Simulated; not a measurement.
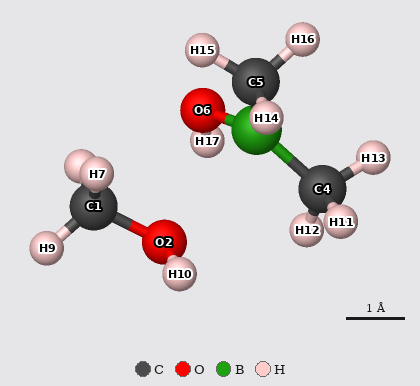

The structure as given in the input (ball-and-stick view, seen at a tilt; atoms are numbered from 1 in the order of the input). Sticks are drawn by distance; a stretched bond gets none, so the picture shows separate pieces. Bond lengths as drawn: B–C 1.57 to 1.58 Å, B–O 1.37 Å, C–H 1.09 to 1.10 Å, C–O 1.41 Å and H–O 0.96 Å.

Molecular dynamics of C$_{3}$H$_{11}$BO$_{2}$ (part 1 of 2)

The run: molecular dynamics of C$_{3}$H$_{11}$BO$_{2}$. Method and program: RKS revPBE/6-31G*.

The geometry comes from this level: PBE0-D4/def2-TZVP. Figures and captions count atoms from 1; the log counts them from 0 in places.

### Input file
```yaml
crystal:
  periodic: [false, false, false]
  atoms:
    - {symbol: C, position_ang: [-1.632030, -1.506916, -0.836320]}
    - {symbol: O, position_ang: [-0.288966, -1.610597, -0.409241]}
    - {symbol: B, position_ang: [0.550487, 0.909809, 0.009350]}
    - {symbol: C, position_ang: [2.014712, 0.420798, 0.328244]}
    - {symbol: C, position_ang: [-0.495815, 1.224044, 1.140368]}
    - {symbol: O, position_ang: [0.189100, 1.248689, -1.266602]}
    - {symbol: H, position_ang: [-2.312031, -1.281999, -0.006985]}
    - {symbol: H, position_ang: [-1.672754, -0.678911, -1.543159]}
    - {symbol: H, position_ang: [-1.971270, -2.420078, -1.338792]}
    - {symbol: H, position_ang: [-0.234537, -2.273316, 0.282341]}
    - {symbol: H, position_ang: [2.043759, -0.283370, 1.163082]}
    - {symbol: H, position_ang: [2.513669, -0.046448, -0.526126]}
    - {symbol: H, position_ang: [2.624654, 1.281780, 0.630194]}
    - {symbol: H, position_ang: [-0.542098, 0.427910, 1.888135]}
    - {symbol: H, position_ang: [-1.499840, 1.404819, 0.750481]}
    - {symbol: H, position_ang: [-0.186969, 2.128611, 1.678886]}
    - {symbol: H, position_ang: [0.880928, 1.054974, -1.903757]}
basis:
  gaussian: {orbitals: "6-31G*"}
hamiltonian: {xc: {name: revPBE}}
md: {timestep: 0.5 fs, n_steps: 50, ensemble: nve, temperature: 700, initial_velocities: maxwell_boltzmann, seed: 494}
```

Run on 4 threads of Intel Xeon, 15 GiB of memory available, shared host.

Launch command:
```bash
dft run in.yaml --threads 4 --pin off --events-out ev --progress --plain --max-ram 11315MiB
```

### Log
```
Functional definition: revPBE
  name "revPBE"
  cite "Zhang & Yang, Phys. Rev. Lett. 80, 890 (1998) doi:10.1103/PhysRevLett.80.890"
  cite "Perdew, Burke & Ernzerhof, Phys. Rev. Lett. 77, 3865 (1996) doi:10.1103/PhysRevLett.77.3865"
  parameter kappa = 1.245
  parameter beta = 0.06672455060314922
  exchange = pbe_x(kappa = kappa, mu = beta*pi^2/3)
  correlation = pbe_c(beta = beta)
1412 factors; their error is unknown
mean field evaluation 1: about -8043.2890 eV, gradient 8.7e1 eV
mean field evaluation 2: about -8021.0513 eV, gradient 1.3e2 eV
mean field evaluation 4: about -8059.2560 eV, gradient 6.0e0 eV
mean field evaluation 8: about -8059.3331 eV, gradient 1.4e-1 eV
mean field evaluation 16: about -8059.2464 eV, gradient 3.9e-4 eV
mean field -8059.24638625 eV, -296.1718419414 hartree, gradient 7.6e-5 eV, S^2 0.000000; 0 other end points of the search recorded, 0 dependent functions left out
the calculation of the forces begins
reference -8059.24641993 eV, -296.1718431789 hartree; 25, 25 occupied and 87, 87 virtual orbitals, 1412 factors
md step     0: t =     0.00 fs  T =   700.0 K  F+E_penalty+E_count = -8059.24638625 eV  E_kin = 1.357230 eV  conserved = -8057.88915626 eV  (28 SCF iters)
these checks for a lower state are left out or cut short: starts, cluster_reference, orbital_swaps, neighbouring_geometries, increment
1412 factors; their error is unknown
mean field -8059.19092704 eV, -296.1698038531 hartree, gradient 1.2e-5 eV, S^2 0.000000; 0 other end points of the search recorded, 0 dependent functions left out
the calculation of the forces begins
reference -8059.19096075 eV, -296.1698050916 hartree; 25, 25 occupied and 87, 87 virtual orbitals, 1412 factors
md step     1: t =     0.50 fs  T =   672.0 K  F+E_penalty+E_count = -8059.19092704 eV  E_kin = 1.302891 eV  conserved = -8057.88803571 eV  (30 SCF iters)
[... from here on the SCF iterations and repeated set-up lines of each step are left out, up to the last step ...]
md step     2: t =     1.00 fs  T =   602.4 K  F+E_penalty+E_count = -8059.05282710 eV  E_kin = 1.168084 eV  conserved = -8057.88474292 eV  (30 SCF iters)
md step     3: t =     1.50 fs  T =   516.8 K  F+E_penalty+E_count = -8058.88303862 eV  E_kin = 1.002031 eV  conserved = -8057.88100731 eV  (29 SCF iters)
md step     4: t =     2.00 fs  T =   443.5 K  F+E_penalty+E_count = -8058.73876468 eV  E_kin = 0.859915 eV  conserved = -8057.87884953 eV  (30 SCF iters)
md step     5: t =     2.50 fs  T =   399.4 K  F+E_penalty+E_count = -8058.65351739 eV  E_kin = 0.774484 eV  conserved = -8057.87903293 eV  (31 SCF iters)
md step     6: t =     3.00 fs  T =   384.1 K  F+E_penalty+E_count = -8058.62542266 eV  E_kin = 0.744748 eV  conserved = -8057.88067453 eV  (32 SCF iters)
md step     7: t =     3.50 fs  T =   385.3 K  F+E_penalty+E_count = -8058.62945611 eV  E_kin = 0.747111 eV  conserved = -8057.88234492 eV  (30 SCF iters)
md step     8: t =     4.00 fs  T =   389.5 K  F+E_penalty+E_count = -8058.63850606 eV  E_kin = 0.755279 eV  conserved = -8057.88322727 eV  (31 SCF iters)
md step     9: t =     4.50 fs  T =   388.4 K  F+E_penalty+E_count = -8058.63642203 eV  E_kin = 0.753086 eV  conserved = -8057.88333606 eV  (31 SCF iters)
md step    10: t =     5.00 fs  T =   379.5 K  F+E_penalty+E_count = -8058.61896948 eV  E_kin = 0.735893 eV  conserved = -8057.88307619 eV  (32 SCF iters)
md step    11: t =     5.50 fs  T =   364.0 K  F+E_penalty+E_count = -8058.58851728 eV  E_kin = 0.705740 eV  conserved = -8057.88277774 eV  (32 SCF iters)
md step    12: t =     6.00 fs  T =   343.9 K  F+E_penalty+E_count = -8058.54929803 eV  E_kin = 0.666800 eV  conserved = -8057.88249794 eV  (32 SCF iters)
md step    13: t =     6.50 fs  T =   322.0 K  F+E_penalty+E_count = -8058.50637089 eV  E_kin = 0.624280 eV  conserved = -8057.88209088 eV  (32 SCF iters)
md step    14: t =     7.00 fs  T =   302.2 K  F+E_penalty+E_count = -8058.46738397 eV  E_kin = 0.585947 eV  conserved = -8057.88143721 eV  (32 SCF iters)
md step    15: t =     7.50 fs  T =   290.5 K  F+E_penalty+E_count = -8058.44382704 eV  E_kin = 0.563169 eV  conserved = -8057.88065800 eV  (32 SCF iters)
md step    16: t =     8.00 fs  T =   293.3 K  F+E_penalty+E_count = -8058.44878029 eV  E_kin = 0.568660 eV  conserved = -8057.88012034 eV  (31 SCF iters)
md step    17: t =     8.50 fs  T =   315.1 K  F+E_penalty+E_count = -8058.49124573 eV  E_kin = 0.611041 eV  conserved = -8057.88020442 eV  (32 SCF iters)
md step    18: t =     9.00 fs  T =   355.6 K  F+E_penalty+E_count = -8058.57052988 eV  E_kin = 0.689510 eV  conserved = -8057.88101964 eV  (30 SCF iters)
md step    19: t =     9.50 fs  T =   408.8 K  F+E_penalty+E_count = -8058.67482134 eV  E_kin = 0.792542 eV  conserved = -8057.88227942 eV  (32 SCF iters)
md step    20: t =    10.00 fs  T =   465.2 K  F+E_penalty+E_count = -8058.78549867 eV  E_kin = 0.901976 eV  conserved = -8057.88352310 eV  (32 SCF iters)
md step    21: t =    10.50 fs  T =   515.3 K  F+E_penalty+E_count = -8058.88369654 eV  E_kin = 0.999134 eV  conserved = -8057.88456280 eV  (30 SCF iters)
md step    22: t =    11.00 fs  T =   550.7 K  F+E_penalty+E_count = -8058.95316982 eV  E_kin = 1.067700 eV  conserved = -8057.88546988 eV  (30 SCF iters)
md step    23: t =    11.50 fs  T =   564.2 K  F+E_penalty+E_count = -8058.98000968 eV  E_kin = 1.094024 eV  conserved = -8057.88598555 eV  (31 SCF iters)
md step    24: t =    12.00 fs  T =   552.5 K  F+E_penalty+E_count = -8058.95680061 eV  E_kin = 1.071323 eV  conserved = -8057.88547736 eV  (30 SCF iters)
md step    25: t =    12.50 fs  T =   519.6 K  F+E_penalty+E_count = -8058.89133269 eV  E_kin = 1.007544 eV  conserved = -8057.88378850 eV  (30 SCF iters)
md step    26: t =    13.00 fs  T =   477.9 K  F+E_penalty+E_count = -8058.80840548 eV  E_kin = 0.926669 eV  conserved = -8057.88173656 eV  (30 SCF iters)
md step    27: t =    13.50 fs  T =   442.3 K  F+E_penalty+E_count = -8058.73798008 eV  E_kin = 0.857479 eV  conserved = -8057.88050072 eV  (30 SCF iters)
md step    28: t =    14.00 fs  T =   421.7 K  F+E_penalty+E_count = -8058.69818587 eV  E_kin = 0.817586 eV  conserved = -8057.88059957 eV  (31 SCF iters)
md step    29: t =    14.50 fs  T =   415.7 K  F+E_penalty+E_count = -8058.68754633 eV  E_kin = 0.805975 eV  conserved = -8057.88157107 eV  (31 SCF iters)
md step    30: t =    15.00 fs  T =   417.1 K  F+E_penalty+E_count = -8058.69126908 eV  E_kin = 0.808727 eV  conserved = -8057.88254233 eV  (30 SCF iters)
md step    31: t =    15.50 fs  T =   418.3 K  F+E_penalty+E_count = -8058.69392004 eV  E_kin = 0.810981 eV  conserved = -8057.88293942 eV  (31 SCF iters)
md step    32: t =    16.00 fs  T =   415.4 K  F+E_penalty+E_count = -8058.68823287 eV  E_kin = 0.805477 eV  conserved = -8057.88275601 eV  (31 SCF iters)
md step    33: t =    16.50 fs  T =   409.1 K  F+E_penalty+E_count = -8058.67561073 eV  E_kin = 0.793171 eV  conserved = -8057.88243966 eV  (31 SCF iters)
md step    34: t =    17.00 fs  T =   400.9 K  F+E_penalty+E_count = -8058.65978151 eV  E_kin = 0.777233 eV  conserved = -8057.88254849 eV  (30 SCF iters)
md step    35: t =    17.50 fs  T =   389.7 K  F+E_penalty+E_count = -8058.63887738 eV  E_kin = 0.755618 eV  conserved = -8057.88325961 eV  (30 SCF iters)
md step    36: t =    18.00 fs  T =   370.9 K  F+E_penalty+E_count = -8058.60321882 eV  E_kin = 0.719172 eV  conserved = -8057.88404684 eV  (30 SCF iters)
md step    37: t =    18.50 fs  T =   340.0 K  F+E_penalty+E_count = -8058.54321469 eV  E_kin = 0.659271 eV  conserved = -8057.88394394 eV  (30 SCF iters)
md step    38: t =    19.00 fs  T =   299.6 K  F+E_penalty+E_count = -8058.46318811 eV  E_kin = 0.580821 eV  conserved = -8057.88236742 eV  (31 SCF iters)
md step    39: t =    19.50 fs  T =   262.6 K  F+E_penalty+E_count = -8058.38903635 eV  E_kin = 0.509136 eV  conserved = -8057.87990068 eV  (30 SCF iters)
md step    40: t =    20.00 fs  T =   247.8 K  F+E_penalty+E_count = -8058.35868793 eV  E_kin = 0.480486 eV  conserved = -8057.87820193 eV  (31 SCF iters)
md step    41: t =    20.50 fs  T =   267.6 K  F+E_penalty+E_count = -8058.39755014 eV  E_kin = 0.518852 eV  conserved = -8057.87869862 eV  (31 SCF iters)
md step    42: t =    21.00 fs  T =   318.0 K  F+E_penalty+E_count = -8058.49789787 eV  E_kin = 0.616647 eV  conserved = -8057.88125092 eV  (31 SCF iters)
md step    43: t =    21.50 fs  T =   379.9 K  F+E_penalty+E_count = -8058.62086227 eV  E_kin = 0.736508 eV  conserved = -8057.88435464 eV  (30 SCF iters)
md step    44: t =    22.00 fs  T =   429.1 K  F+E_penalty+E_count = -8058.71848363 eV  E_kin = 0.832027 eV  conserved = -8057.88645694 eV  (30 SCF iters)
md step    45: t =    22.50 fs  T =   449.0 K  F+E_penalty+E_count = -8058.75739184 eV  E_kin = 0.870567 eV  conserved = -8057.88682520 eV  (30 SCF iters)
md step    46: t =    23.00 fs  T =   436.0 K  F+E_penalty+E_count = -8058.73081521 eV  E_kin = 0.845267 eV  conserved = -8057.88554823 eV  (30 SCF iters)
md step    47: t =    23.50 fs  T =   399.4 K  F+E_penalty+E_count = -8058.65775646 eV  E_kin = 0.774492 eV  conserved = -8057.88326455 eV  (31 SCF iters)
md step    48: t =    24.00 fs  T =   357.0 K  F+E_penalty+E_count = -8058.57308577 eV  E_kin = 0.692134 eV  conserved = -8057.88095223 eV  (32 SCF iters)
md step    49: t =    24.50 fs  T =   326.3 K  F+E_penalty+E_count = -8058.51229661 eV  E_kin = 0.632709 eV  conserved = -8057.87958759 eV  (32 SCF iters)
these checks for a lower state are left out or cut short: starts, cluster_reference, orbital_swaps, neighbouring_geometries, increment
1412 factors; their error is unknown
mean field -8058.49660633 eV, -296.1442880375 hartree, gradient 2.4e-5 eV, S^2 0.000000; 0 other end points of the search recorded, 0 dependent functions left out
the calculation of the forces begins
reference -8058.49664023 eV, -296.1442892833 hartree; 25, 25 occupied and 87, 87 virtual orbitals, 1412 factors
1412 factors; their error is unknown
mean field evaluation 416: about -8017.7243 eV, gradient 1.4e2 eV
mean field -8058.49660633 eV, -296.1442880375 hartree, gradient 2.7e-5 eV, S^2 0.000000; 1 other end points of the search recorded, 0 dependent functions left out
the calculation of the forces begins
reference -8058.49664023 eV, -296.1442892833 hartree; 25, 25 occupied and 87, 87 virtual orbitals, 1412 factors
md step    50: t =    25.00 fs  T =   318.2 K  F+E_penalty+E_count = -8058.49660633 eV  E_kin = 0.617010 eV  conserved = -8057.87959611 eV  (30 SCF iters)
```

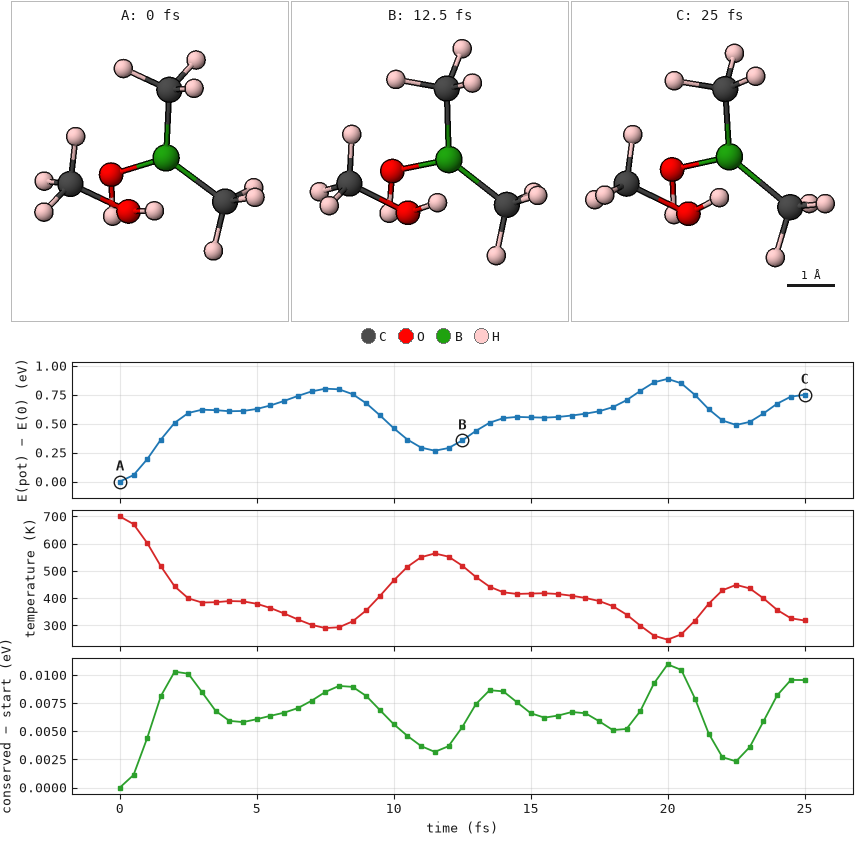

Frames of the molecular dynamics (ball-and-stick, seen at a tilt) above the curves, on which the letters mark them. The trajectory kept here has 51 frames over 25 fs. The temperature starts at 700 K, ranges from 248 to 700 K and averages 382 K over the second half. The potential energy ends 0.750 eV above its first value. The conserved quantity stays within 0.011 eV. After an unweighted best fit of the last frame on the first, the root-mean-square displacement is 0.30 Å.

```
Total energy: -8058.49664023 eV, -296.1442892833 hartree
Atom 0 at    -1.728779    -1.573979    -0.865287 Å, force     1.431288    -1.153167     0.316589 eV/Å
Atom 1 at    -0.287257    -1.686841    -0.424439 Å, force    -1.438249    -0.045299    -1.773228 eV/Å
Atom 2 at     0.601843     0.947603     0.068523 Å, force     0.638219    -0.794065    -0.396049 eV/Å
Atom 3 at     2.182272     0.389175     0.324952 Å, force    -1.247676     2.542184    -3.850446 eV/Å
Atom 4 at    -0.578022     1.203961     1.104353 Å, force    -0.727229     2.394822    -0.761350 eV/Å
Atom 5 at     0.167825     1.368089    -1.199279 Å, force     2.518499    -0.680256    -1.337004 eV/Å
Atom 6 at    -2.184283    -0.865189    -0.202362 Å, force    -0.925630     0.357084     0.678148 eV/Å
Atom 7 at    -1.684997    -1.095685    -1.835580 Å, force     0.181397     0.127855    -0.599839 eV/Å
Atom 8 at    -2.337289    -2.548740    -0.975463 Å, force     0.997164     0.920353     0.436802 eV/Å
Atom 9 at    -0.274813    -2.022993     0.473665 Å, force    -0.270875    -0.348852     0.904778 eV/Å
Atom 10 at     2.373987    -0.172366     1.155975 Å, force     0.424234    -1.500049     2.930748 eV/Å
Atom 11 at     2.578124    -0.217149    -0.537622 Å, force    -0.547674     0.199452     0.231668 eV/Å
Atom 12 at     2.855534     1.291260     0.286139 Å, force    -0.265811    -0.352506     0.433196 eV/Å
Atom 13 at    -0.620350     0.657011     2.028367 Å, force     0.104646    -0.493320     0.813688 eV/Å
Atom 14 at    -1.573564     1.082690     0.541136 Å, force     1.072537     0.242471     0.766371 eV/Å
Atom 15 at    -0.519058     2.362915     1.381420 Å, force    -0.199124    -1.944004    -0.326182 eV/Å
Atom 16 at     0.925808     1.167144    -1.889742 Å, force    -1.745717     0.527295     1.532110 eV/Å
Dipole moment:    -0.060816    -0.227469     0.041411 e Å
```

### Trajectory as extended XYZ (Å, eV, eV/Å), 13 of the 51 frames kept, from step=0 to step=50
```
17
Properties=species:S:1:pos:R:3:forces:R:3 step=0 time_fs=0.0 energy=-8059.24639 temperature=700.0
C    -1.6320   -1.5069   -0.8363   -0.2073  -0.1009   0.0274
O    -0.2890   -1.6106   -0.4092    0.7278   0.5735  -0.5389
B     0.5505    0.9098    0.0094    0.1381  -0.2078   0.1961
C     2.0147    0.4208    0.3282    0.0943   0.0186   0.0343
C    -0.4958    1.2240    1.1404   -0.0383   0.0865   0.0403
O     0.1891    1.2487   -1.2666   -0.9504   0.4914  -0.2310
H    -2.3120   -1.2820   -0.0070   -0.3513   0.0812   0.2803
H    -1.6728   -0.6789   -1.5432    0.0059   0.2756  -0.2402
H    -1.9713   -2.4201   -1.3388   -0.2129  -0.3701  -0.2229
H    -0.2345   -2.2733    0.2823   -0.0368  -0.5961   0.6363
H     2.0438   -0.2834    1.1631    0.0483  -0.2582   0.2905
H     2.5137   -0.0464   -0.5261    0.2177  -0.1804  -0.2856
H     2.6247    1.2818    0.6302    0.2536   0.2724   0.1118
H    -0.5421    0.4279    1.8881   -0.0389  -0.2663   0.2682
H    -1.4998    1.4048    0.7505   -0.3688   0.0727  -0.0992
H    -0.1870    2.1286    1.6789    0.0722   0.3156   0.2141
H     0.8809    1.0550   -1.9038    0.6468  -0.2077  -0.4814
```

Timing: the run behind this (17 atoms in its input) needed 55 s (wall time) on 4 threads of Intel Xeon Platinum 8488C. The machine was shared with other jobs. The program was a development build.
